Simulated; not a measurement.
**Li⁺: atomic calculation**

The lithium ion Li⁺ in the configuration 1s2. Computed at this level: Dirac Kohn-Sham, PBE, spin-unpolarised, spherical densities, point nucleus (the in-house radial solver).

### The input
```
Z 3
configuration [He]
relativity Dirac
functional pbe,pbe
spin unpolarised
j_filling energy
nucleus point
c 137.035999084
```

Energies in input and log are in hartree, lengths in bohr.

Hardware: 1 CPU thread, shared host.

### Log
```
1s1/2   1   2.0000          -2.22018682
Etot -7.257557160500474
Ekin 7.217647200694162
Encl -16.09296606582481
Eh 3.2791368749255776
Exc -1.6613751702954032
err 5.580834705411052e-10
it 13
```

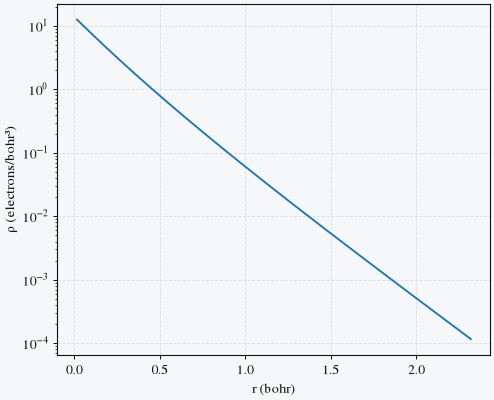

Figure 1. The electron density ρ(r) on a logarithmic scale. The density falls from 13 electrons/bohr³ at the inner end (r = 0.017 bohr) to 0.001 at r = 1.86 bohr, a common measure of the size of an atom or ion. The highest occupied orbital, 1s (⟨r⟩ = 0.579 bohr, −60.4 eV), is also the most diffuse and sets the fall-off far out: over the last part drawn ln ρ falls by 4.7 per bohr, against 2√(−2ε) = 4.2 for the pure exponential.

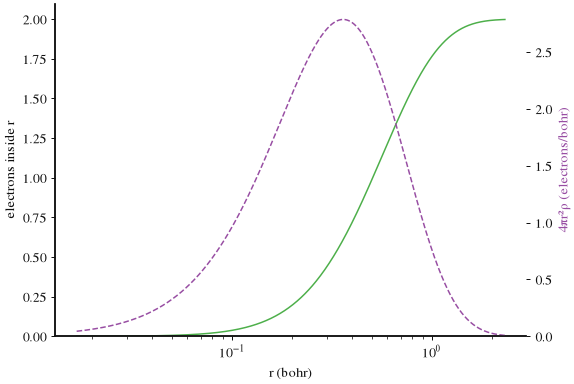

Figure 2. The number of electrons inside radius r (solid) and the radial density 4πr²ρ (dashed). The count levels off at 2 electrons. Half of them lie within 0.506 bohr, 90 % within 1.05 bohr and 99 % within 1.71 bohr. The radial density has a single maximum, so no shell boundary shows.

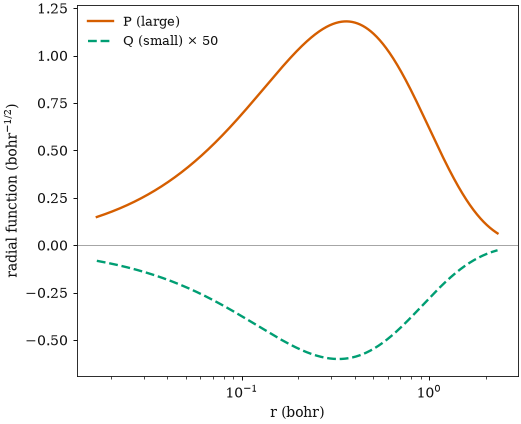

Figure 3. The large and small radial components of one occupied spinor. It is 1s1/2. The spinor has κ = −1: the large component has l = 0 and 0 radial nodes, the small one has l = 1. The small component carries 0.0096 % of the norm; ⟨r⟩ = 0.579 bohr and the eigenvalue is −60.4 eV. The nodes of P give n − l − 1 and its extent picks the shell; Q has as many nodes as P for κ < 0 and one more for κ > 0.

### Key numbers

```
                       quantity               value
                        outcome           converged
                   total energy   −7.257557 hartree
                 kinetic energy    7.217647 hartree
        electron–nucleus energy  −16.092966 hartree
                 Hartree energy    3.279137 hartree
    exchange–correlation energy   −1.661375 hartree
radius at density 0.001 e/bohr³           1.86 bohr
                 SCF iterations                  13
```

Time and hardware: the run behind this took 0.03 s of wall time on one thread (processor not recorded).
